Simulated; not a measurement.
# RuCH2+ (doublet): PBE, r2SCAN, PBE0, B3LYP, wB97M-V, B2PLYP, RPA-PBE over vertical gaps between states and displaced geometries, def2-SVP

How well do these functionals follow the top wave-function level for RuCH2+ (doublet) over vertical gaps between states and displaced geometries?

Program: an electronic-structure code, Gaussian basis. Level of theory: def2-SVP, all electrons in the functionals, frozen cores in the correlation of double hybrids and RPA. These are calculated values, not measurements.

Plan: PBE, r2SCAN, PBE0, B3LYP, wB97M-V, B2PLYP, RPA-PBE, at charge 1, doublet; charge 1, quartet; displaced geometry v1; displaced geometry v2.

14 further runs of the same task are left out: 6 that didn't finish, 8 set aside as unsound or not needed.

## (1) The system

The geometry is a PBE0/def2-TZVP stationary point (not a proven minimum). No spin-orbit coupling is included. Elements past krypton take def2 core potentials.

4 atoms, charge 1, spin multiplicity 2.

Atoms are counted from 1 here; the program's logs count them from 0.

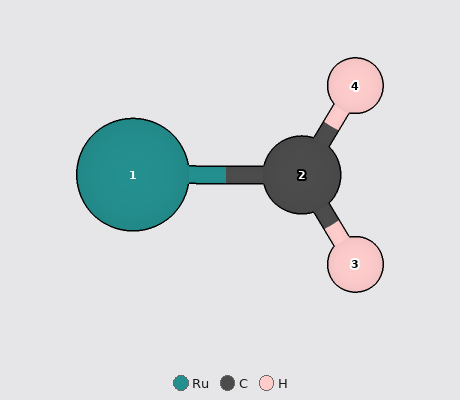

The geometry (ruthenium teal, carbon dark grey, hydrogen pink); atoms are numbered from 1 in the order of the file.

No dispersion term is added; wB97M-V holds VV10 nonlocal correlation. B3LYP takes the VWN-RPA correlation.

The geometry shown and the zero of energy belong to the point charge 1, doublet. The yardstick, UCCSD(T), and other wave-function levels (R restricted, U unrestricted, valence and pair active spaces) come from earlier runs.

## (2) PBE, charge 1, doublet

Contents of in.yaml:

```yaml
crystal:
  periodic: [false, false, false]
  atoms:
    - {symbol: Ru, position_ang: [0.000000, 0.000000, 0.226586]}
    - {symbol: C, position_ang: [0.000000, 0.000000, -1.551620]}
    - {symbol: H, position_ang: [0.000000, -0.943455, -2.115723]}
    - {symbol: H, position_ang: [0.000000, 0.943455, -2.115723]}
basis:
  gaussian: {orbitals: def2-SVP}
total_charge: 1
magnetization: {spin_polarized: true, initial_magnetization: 1}
hamiltonian: {xc: {name: PBE}}
output: {orbitals: {seedname: orbitals}}
```

The run is started by

```console
dft run in.yaml --threads 1 --pin off --events-out ev --progress --plain --max-ram 2393MiB
```

The log of the run, cut to the lines that bear on the results:

```text
Functional definition: PBE
  name "PBE"
  cite "Perdew, Burke & Ernzerhof, Phys. Rev. Lett. 77, 3865 (1996) doi:10.1103/PhysRevLett.77.3865"
  parent pbe
[...]
573 factors; their error is unknown
[...]
mean field -3638.98726398 eV, -133.7303153570 hartree, gradient 2.7e-6 eV, S^2 1.023765; 11 other end points of the search recorded, 0 dependent functions left out
reference -3638.98730689 eV, -133.7303169342 hartree; 12, 11 occupied and 43, 44 virtual orbitals, 573 factors
Total energy: -3638.98730689 eV, -133.7303169342 hartree
```

Wall time 25 s (1 thread of Arm Neoverse V2, shared host).

From the report: ⟨S²⟩ of the determinant 1.024 (pure doublet: 0.75).

## (3) PBE, charge 1, quartet

in.yaml: that of step 2 with these lines changed.

```diff
@@ -10,3 +10,3 @@
 total_charge: 1
-magnetization: {spin_polarized: true, initial_magnetization: 1}
+magnetization: {spin_polarized: true, initial_magnetization: 3}
 hamiltonian: {xc: {name: PBE}}
```

Same command.

The log of the run, cut to the lines that bear on the results:

```text
Functional definition: PBE
  name "PBE"
  cite "Perdew, Burke & Ernzerhof, Phys. Rev. Lett. 77, 3865 (1996) doi:10.1103/PhysRevLett.77.3865"
  parent pbe
[...]
573 factors; their error is unknown
[...]
mean field -3639.06094721 eV, -133.7330231659 hartree, gradient 4.8e-6 eV, S^2 3.795019; 15 other end points of the search recorded, 0 dependent functions left out
reference -3639.06099336 eV, -133.7330248617 hartree; 13, 10 occupied and 42, 45 virtual orbitals, 573 factors
Total energy: -3639.06099336 eV, -133.7330248617 hartree
```

Wall time 18 s (1 thread of Arm Neoverse V2, shared host).

From the report: ⟨S²⟩ of the determinant 3.795 (pure quartet: 3.75).

From charge 1, doublet: -0.074 eV.

## (4) PBE, displaced geometry v1

Contents of in.yaml:

```yaml
crystal:
  periodic: [false, false, false]
  atoms:
    - {symbol: Ru, position_ang: [0.000162, 0.001479, 0.228431]}
    - {symbol: C, position_ang: [-0.000672, -0.014664, -1.560928]}
    - {symbol: H, position_ang: [0.047292, -0.898809, -2.167644]}
    - {symbol: H, position_ang: [-0.055485, 0.925287, -2.137842]}
basis:
  gaussian: {orbitals: def2-SVP}
total_charge: 1
magnetization: {spin_polarized: true, initial_magnetization: 1}
hamiltonian: {xc: {name: PBE}}
output: {orbitals: {seedname: orbitals}}
```

The command is unchanged.

The log of the run, cut to the lines that bear on the results:

```text
Functional definition: PBE
  name "PBE"
  cite "Perdew, Burke & Ernzerhof, Phys. Rev. Lett. 77, 3865 (1996) doi:10.1103/PhysRevLett.77.3865"
  parent pbe
[...]
573 factors; their error is unknown
[...]
mean field -3638.94847083 eV, -133.7288897350 hartree, gradient 3.4e-6 eV, S^2 1.055041; 10 other end points of the search recorded, 0 dependent functions left out
reference -3638.94851348 eV, -133.7288913026 hartree; 12, 11 occupied and 43, 44 virtual orbitals, 573 factors
Total energy: -3638.94851348 eV, -133.7288913026 hartree
```

Wall time 25 s (1 thread of Arm Neoverse V2, shared host).

From the report: ⟨S²⟩ of the determinant 1.055 (pure doublet: 0.75).

From charge 1, doublet: +0.039 eV.

## (5) PBE, displaced geometry v2

Contents of in.yaml:

```yaml
crystal:
  periodic: [false, false, false]
  atoms:
    - {symbol: Ru, position_ang: [0.018023, 0.000031, 0.225157]}
    - {symbol: C, position_ang: [-0.146851, 0.008405, -1.541455]}
    - {symbol: H, position_ang: [-0.070231, -0.967474, -2.113738]}
    - {symbol: H, position_ang: [0.012878, 0.864167, -2.095524]}
basis:
  gaussian: {orbitals: def2-SVP}
total_charge: 1
magnetization: {spin_polarized: true, initial_magnetization: 1}
hamiltonian: {xc: {name: PBE}}
output: {orbitals: {seedname: orbitals}}
```

The command is unchanged.

The log of the run, cut to the lines that bear on the results:

```text
Functional definition: PBE
  name "PBE"
  cite "Perdew, Burke & Ernzerhof, Phys. Rev. Lett. 77, 3865 (1996) doi:10.1103/PhysRevLett.77.3865"
  parent pbe
[...]
573 factors; their error is unknown
[...]
mean field -3638.78005313 eV, -133.7227004989 hartree, gradient 3.5e-6 eV, S^2 1.025055; 9 other end points of the search recorded, 0 dependent functions left out
reference -3638.78009599 eV, -133.7227020739 hartree; 12, 11 occupied and 43, 44 virtual orbitals, 573 factors
Total energy: -3638.78009599 eV, -133.7227020739 hartree
```

Wall time 20 s (1 thread of Arm Neoverse V2, shared host).

From the report: ⟨S²⟩ of the determinant 1.025 (pure doublet: 0.75).

From charge 1, doublet: +0.207 eV.

## (6) r2SCAN, charge 1, doublet

Contents of in.yaml:

```yaml
crystal:
  periodic: [false, false, false]
  atoms:
    - {symbol: Ru, position_ang: [0.000000, 0.000000, 0.226586]}
    - {symbol: C, position_ang: [0.000000, 0.000000, -1.551620]}
    - {symbol: H, position_ang: [0.000000, -0.943455, -2.115723]}
    - {symbol: H, position_ang: [0.000000, 0.943455, -2.115723]}
basis:
  gaussian: {orbitals: def2-SVP}
total_charge: 1
magnetization: {spin_polarized: true, initial_magnetization: 1}
hamiltonian: {xc: {name: r2SCAN}}
```

Launched as before.

The log of the run, cut to the lines that bear on the results:

```text
Functional definition: r2SCAN
  name "r2SCAN"
  cite "Furness, Kaplan, Ning, Perdew & Sun, J. Phys. Chem. Lett. 11, 8208 (2020) doi:10.1021/acs.jpclett.0c02405"
  cite "Furness, Kaplan, Ning, Perdew & Sun, J. Phys. Chem. Lett. 11, 9248 (2020) doi:10.1021/acs.jpclett.0c03077"
  parent r2scan
[...]
573 factors; their error is unknown
[...]
mean field -3640.04800401 eV, -133.7692968342 hartree, gradient 2.2e-6 eV, S^2 1.254652; 10 other end points of the search recorded, 0 dependent functions left out
reference -3640.04801799 eV, -133.7692973479 hartree; 12, 11 occupied and 43, 44 virtual orbitals, 573 factors
Total energy: -3640.04801799 eV, -133.7692973479 hartree
```

It took 51 s on 1 thread of Arm Neoverse V2, shared host.

From the report: ⟨S²⟩ of the determinant 1.255 (pure doublet: 0.75). The determinant is far from a pure spin state, so its energy mixes those of several spin states (harmless only where they are near-degenerate, as at dissociation).

## (7) r2SCAN, charge 1, quartet

in.yaml: that of step 6 with these lines changed.

```diff
@@ -10,3 +10,3 @@
 total_charge: 1
-magnetization: {spin_polarized: true, initial_magnetization: 1}
+magnetization: {spin_polarized: true, initial_magnetization: 3}
 hamiltonian: {xc: {name: r2SCAN}}
```

The command is unchanged.

The log of the run, cut to the lines that bear on the results:

```text
Functional definition: r2SCAN
  name "r2SCAN"
  cite "Furness, Kaplan, Ning, Perdew & Sun, J. Phys. Chem. Lett. 11, 8208 (2020) doi:10.1021/acs.jpclett.0c02405"
  cite "Furness, Kaplan, Ning, Perdew & Sun, J. Phys. Chem. Lett. 11, 9248 (2020) doi:10.1021/acs.jpclett.0c03077"
  parent r2scan
[...]
573 factors; their error is unknown
[...]
mean field -3640.33709134 eV, -133.7799205977 hartree, gradient 5.3e-6 eV, S^2 3.873298; 16 other end points of the search recorded, 0 dependent functions left out
reference -3640.33710743 eV, -133.7799211888 hartree; 13, 10 occupied and 42, 45 virtual orbitals, 573 factors
Total energy: -3640.33710743 eV, -133.7799211888 hartree
```

Run time: 54 s. Hardware: 1 thread of Arm Neoverse V2, shared host.

From the report: ⟨S²⟩ of the determinant 3.873 (pure quartet: 3.75).

From charge 1, doublet: -0.289 eV.

## (8) r2SCAN, displaced geometry v1

Contents of in.yaml:

```yaml
crystal:
  periodic: [false, false, false]
  atoms:
    - {symbol: Ru, position_ang: [0.000162, 0.001479, 0.228431]}
    - {symbol: C, position_ang: [-0.000672, -0.014664, -1.560928]}
    - {symbol: H, position_ang: [0.047292, -0.898809, -2.167644]}
    - {symbol: H, position_ang: [-0.055485, 0.925287, -2.137842]}
basis:
  gaussian: {orbitals: def2-SVP}
total_charge: 1
magnetization: {spin_polarized: true, initial_magnetization: 1}
hamiltonian: {xc: {name: r2SCAN}}
output: {forces: true}
```

Launched as before.

The log of the run:

```text
Functional definition: r2SCAN
  name "r2SCAN"
  cite "Furness, Kaplan, Ning, Perdew & Sun, J. Phys. Chem. Lett. 11, 8208 (2020) doi:10.1021/acs.jpclett.0c02405"
  cite "Furness, Kaplan, Ning, Perdew & Sun, J. Phys. Chem. Lett. 11, 9248 (2020) doi:10.1021/acs.jpclett.0c03077"
  parent r2scan
  parameter k0 = 0.174
  parameter k1 = 0.065
  parameter a1 = 4.9479
  exchange = r2scan_x(k0 = k0, k1 = k1, a1 = a1)
  correlation = r2scan_c
573 factors; their error is unknown
mean field evaluation 1: about -3631.7221 eV, gradient 4.0e1 eV
mean field evaluation 2: about -3616.5386 eV, gradient 6.2e1 eV
mean field evaluation 4: about -3638.5470 eV, gradient 1.7e1 eV
mean field evaluation 8: about -3639.9422 eV, gradient 4.5e-1 eV
mean field evaluation 16: about -3640.0220 eV, gradient 1.8e-2 eV
mean field evaluation 32: about -3640.0221 eV, gradient 2.8e-6 eV
mean field evaluation 64: about -3639.9999 eV, gradient 5.2e-1 eV
mean field evaluation 96: about -3639.9862 eV, gradient 1.3e-1 eV
mean field evaluation 128: about -3640.0221 eV, gradient 1.2e-1 eV
mean field -3640.02206607 eV, -133.7683436326 hartree, gradient 2.8e-6 eV, S^2 1.278565; 10 other end points of the search recorded, 0 dependent functions left out
the calculation of the forces begins
reference -3640.02207983 eV, -133.7683441381 hartree; 12, 11 occupied and 43, 44 virtual orbitals, 573 factors
Total energy: -3640.02207983 eV, -133.7683441381 hartree
Atom 0 at     0.000162     0.001479     0.228431 Å, force     0.004005    -0.031076     0.259549 eV/Å
Atom 1 at    -0.000672    -0.014664    -1.560928 Å, force    -0.060078     0.945617     0.234895 eV/Å
Atom 2 at     0.047292    -0.898809    -2.167644 Å, force     0.072815    -1.266379    -0.531940 eV/Å
Atom 3 at    -0.055485     0.925287    -2.137842 Å, force    -0.016742     0.351838     0.037496 eV/Å
Dipole moment:    -0.000607     0.002916    -0.027952 e Å
```

It took 33 s on 1 thread of Arm Neoverse V2, shared host.

From the report: ⟨S²⟩ of the determinant 1.279 (pure doublet: 0.75). The determinant is far from a pure spin state, so its energy mixes those of several spin states (harmless only where they are near-degenerate, as at dissociation).

From charge 1, doublet: +0.026 eV.

## (9) r2SCAN, displaced geometry v2

Contents of in.yaml:

```yaml
crystal:
  periodic: [false, false, false]
  atoms:
    - {symbol: Ru, position_ang: [0.018023, 0.000031, 0.225157]}
    - {symbol: C, position_ang: [-0.146851, 0.008405, -1.541455]}
    - {symbol: H, position_ang: [-0.070231, -0.967474, -2.113738]}
    - {symbol: H, position_ang: [0.012878, 0.864167, -2.095524]}
basis:
  gaussian: {orbitals: def2-SVP}
total_charge: 1
magnetization: {spin_polarized: true, initial_magnetization: 1}
hamiltonian: {xc: {name: r2SCAN}}
output: {forces: true}
```

Launched as before.

The log of the run:

```text
Functional definition: r2SCAN
  name "r2SCAN"
  cite "Furness, Kaplan, Ning, Perdew & Sun, J. Phys. Chem. Lett. 11, 8208 (2020) doi:10.1021/acs.jpclett.0c02405"
  cite "Furness, Kaplan, Ning, Perdew & Sun, J. Phys. Chem. Lett. 11, 9248 (2020) doi:10.1021/acs.jpclett.0c03077"
  parent r2scan
  parameter k0 = 0.174
  parameter k1 = 0.065
  parameter a1 = 4.9479
  exchange = r2scan_x(k0 = k0, k1 = k1, a1 = a1)
  correlation = r2scan_c
573 factors; their error is unknown
mean field evaluation 1: about -3631.3280 eV, gradient 4.1e1 eV
mean field evaluation 2: about -3615.2337 eV, gradient 6.4e1 eV
mean field evaluation 4: about -3637.3850 eV, gradient 2.2e1 eV
mean field evaluation 8: about -3639.7756 eV, gradient 3.9e-1 eV
mean field evaluation 16: about -3639.8462 eV, gradient 1.5e-2 eV
mean field evaluation 32: about -3639.8463 eV, gradient 5.2e-7 eV
mean field evaluation 64: about -3639.4747 eV, gradient 3.9e0 eV
mean field evaluation 96: about -3639.8139 eV, gradient 9.0e-4 eV
mean field evaluation 128: about -3639.8453 eV, gradient 1.4e-1 eV
mean field -3639.84632503 eV, -133.7618852684 hartree, gradient 1.7e-8 eV, S^2 1.254683; 10 other end points of the search recorded, 0 dependent functions left out
the calculation of the forces begins
reference -3639.84633899 eV, -133.7618857814 hartree; 12, 11 occupied and 43, 44 virtual orbitals, 573 factors
Total energy: -3639.84633899 eV, -133.7618857814 hartree
Atom 0 at     0.018023     0.000031     0.225157 Å, force    -0.210883    -0.017425     0.748926 eV/Å
Atom 1 at    -0.146851     0.008405    -1.541455 Å, force     0.660415    -3.214592     0.538714 eV/Å
Atom 2 at    -0.070231    -0.967474    -2.113738 Å, force    -0.469098     0.446177     0.393901 eV/Å
Atom 3 at     0.012878     0.864167    -2.095524 Å, force     0.019566     2.785840    -1.681541 eV/Å
Dipole moment:     0.053717    -0.003655    -0.023528 e Å
```

Wall time 50 s (1 thread of Arm Neoverse V2, shared host).

From the report: ⟨S²⟩ of the determinant 1.255 (pure doublet: 0.75). The determinant is far from a pure spin state, so its energy mixes those of several spin states (harmless only where they are near-degenerate, as at dissociation).

From charge 1, doublet: +0.202 eV.

## (10) PBE0, charge 1, doublet

Contents of in.yaml:

```yaml
crystal:
  periodic: [false, false, false]
  atoms:
    - {symbol: Ru, position_ang: [0.000000, 0.000000, 0.226586]}
    - {symbol: C, position_ang: [0.000000, 0.000000, -1.551620]}
    - {symbol: H, position_ang: [0.000000, -0.943455, -2.115723]}
    - {symbol: H, position_ang: [0.000000, 0.943455, -2.115723]}
basis:
  gaussian: {orbitals: def2-SVP}
total_charge: 1
magnetization: {spin_polarized: true, initial_magnetization: 1}
hamiltonian: {xc: {name: PBE0}}
output: {orbitals: {seedname: orbitals}}
```

Same command.

The log of the run, cut to the lines that bear on the results:

```text
Functional definition: PBE0
  name "PBE0"
  cite "Adamo & Barone, J. Chem. Phys. 110, 6158 (1999) doi:10.1063/1.478522"
  cite "Perdew, Burke & Ernzerhof, Phys. Rev. Lett. 77, 3865 (1996) doi:10.1103/PhysRevLett.77.3865"
  parent pbe
[...]
584 factors; integrals over basis functions are off by at most 1.2e-3 eV
[...]
mean field -3638.02686057 eV, -133.6950211826 hartree, gradient 2.5e-6 eV, S^2 1.023482; 3 other end points of the search recorded, 0 dependent functions left out
reference -3638.02689057 eV, -133.6950222852 hartree; 12, 11 occupied and 43, 44 virtual orbitals, 584 factors
Total energy: -3638.02689057 eV, -133.6950222852 hartree
```

It took 7.5 s on 1 thread of Arm Neoverse V2, shared host.

From the report: ⟨S²⟩ of the determinant 1.023 (pure doublet: 0.75).

## (11) PBE0, charge 1, quartet

in.yaml: that of step 10 with these lines changed.

```diff
@@ -10,3 +10,3 @@
 total_charge: 1
-magnetization: {spin_polarized: true, initial_magnetization: 1}
+magnetization: {spin_polarized: true, initial_magnetization: 3}
 hamiltonian: {xc: {name: PBE0}}
```

Same command.

The log of the run, cut to the lines that bear on the results:

```text
Functional definition: PBE0
  name "PBE0"
  cite "Adamo & Barone, J. Chem. Phys. 110, 6158 (1999) doi:10.1063/1.478522"
  cite "Perdew, Burke & Ernzerhof, Phys. Rev. Lett. 77, 3865 (1996) doi:10.1103/PhysRevLett.77.3865"
  parent pbe
[...]
584 factors; integrals over basis functions are off by at most 1.2e-3 eV
[...]
mean field -3638.16997479 eV, -133.7002805333 hartree, gradient 2.4e-6 eV, S^2 3.864788; 6 other end points of the search recorded, 0 dependent functions left out
reference -3638.17000865 eV, -133.7002817778 hartree; 13, 10 occupied and 42, 45 virtual orbitals, 584 factors
Total energy: -3638.17000865 eV, -133.7002817778 hartree
```

Wall time 15 s (1 thread of Arm Neoverse V2, shared host).

From the report: ⟨S²⟩ of the determinant 3.865 (pure quartet: 3.75).

From charge 1, doublet: -0.143 eV.

## (12) PBE0, displaced geometry v1

Contents of in.yaml:

```yaml
crystal:
  periodic: [false, false, false]
  atoms:
    - {symbol: Ru, position_ang: [0.000162, 0.001479, 0.228431]}
    - {symbol: C, position_ang: [-0.000672, -0.014664, -1.560928]}
    - {symbol: H, position_ang: [0.047292, -0.898809, -2.167644]}
    - {symbol: H, position_ang: [-0.055485, 0.925287, -2.137842]}
basis:
  gaussian: {orbitals: def2-SVP}
total_charge: 1
magnetization: {spin_polarized: true, initial_magnetization: 1}
hamiltonian: {xc: {name: PBE0}}
output: {forces: true, orbitals: {seedname: orbitals}}
```

The command is unchanged.

The log of the run:

```text
Functional definition: PBE0
  name "PBE0"
  cite "Adamo & Barone, J. Chem. Phys. 110, 6158 (1999) doi:10.1063/1.478522"
  cite "Perdew, Burke & Ernzerhof, Phys. Rev. Lett. 77, 3865 (1996) doi:10.1103/PhysRevLett.77.3865"
  parent pbe
  parameter a = 0.25
  parameter kappa = 0.804
  parameter beta = 0.06672455060314922
  exchange = (1 - a)*pbe_x(kappa = kappa, mu = beta*pi^2/3) + a*exact_x
  correlation = pbe_c(beta = beta)
582 factors; integrals over basis functions are off by at most 1.6e-3 eV
mean field evaluation 1: about -3631.1856 eV, gradient 3.6e1 eV
mean field evaluation 2: about -3630.9158 eV, gradient 4.0e1 eV
mean field evaluation 4: about -3637.8543 eV, gradient 2.0e0 eV
mean field evaluation 8: about -3637.9668 eV, gradient 2.0e-1 eV
mean field evaluation 16: about -3637.9743 eV, gradient 4.2e-2 eV
mean field evaluation 32: about -3637.9972 eV, gradient 2.5e-5 eV
mean field evaluation 64: about -3637.8998 eV, gradient 8.8e-1 eV
mean field evaluation 96: about -3637.9909 eV, gradient 2.8e-2 eV
mean field -3637.99723324 eV, -133.6939323985 hartree, gradient 1.3e-8 eV, S^2 1.065777; 8 other end points of the search recorded, 0 dependent functions left out
the calculation of the forces begins
reference -3637.99726293 eV, -133.6939334896 hartree; 12, 11 occupied and 43, 44 virtual orbitals, 582 factors
Total energy: -3637.99726293 eV, -133.6939334896 hartree
Atom 0 at     0.000162     0.001479     0.228431 Å, force     0.004142    -0.038957    -0.062624 eV/Å
Atom 1 at    -0.000672    -0.014664    -1.560928 Å, force    -0.061612     0.974891     0.503125 eV/Å
Atom 2 at     0.047292    -0.898809    -2.167644 Å, force     0.071415    -1.240082    -0.505600 eV/Å
Atom 3 at    -0.055485     0.925287    -2.137842 Å, force    -0.013946     0.304148     0.065099 eV/Å
Dipole moment:    -0.000638     0.003486    -0.016588 e Å
```

It took 23 s on 1 thread of Arm Neoverse V2, shared host.

From the report: ⟨S²⟩ of the determinant 1.066 (pure doublet: 0.75).

From charge 1, doublet: +0.030 eV.

Orbitals, density, ELF and potential are computed afterwards from the orbital file.

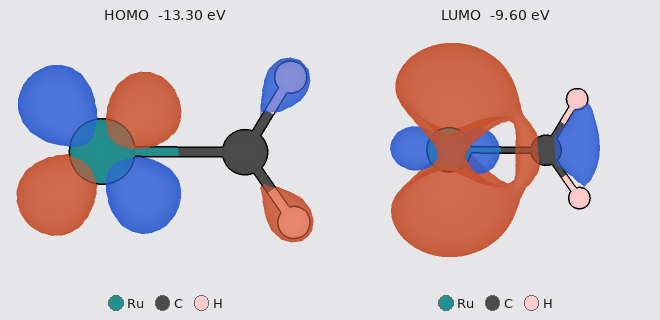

PBE0/def2-SVP orbitals (alpha spin) near the gap, drawn at the value that encloses 70 % of each; the two colours are the two signs.

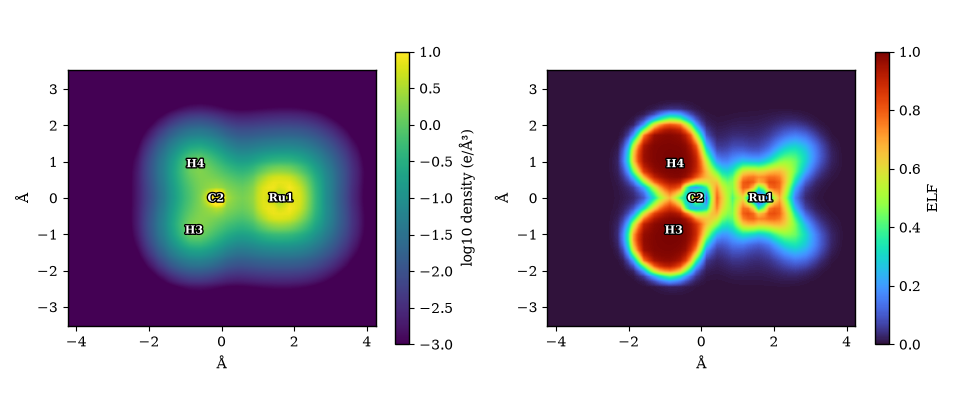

Density (left) and ELF (right) in a plane through or near 4 of the atoms.

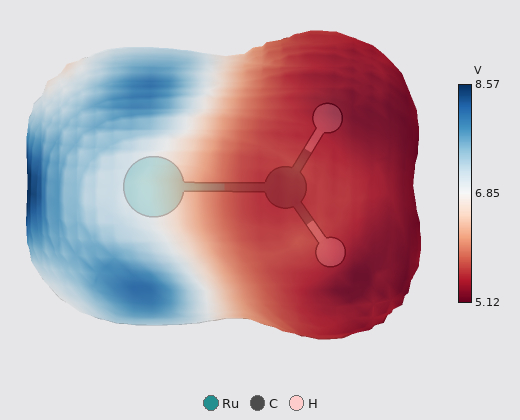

Electrostatic potential on the surface of density 0.002 e/bohr³; red is low, blue high. It runs from 5.12 to 8.57 V.

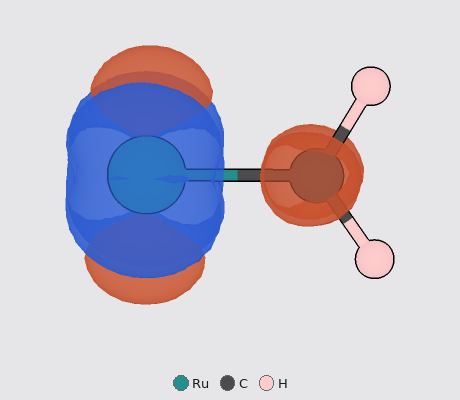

Spin density at ±0.05 e/Å³ (alpha excess blue, beta excess red).

(Continued in part 2 of 3.)
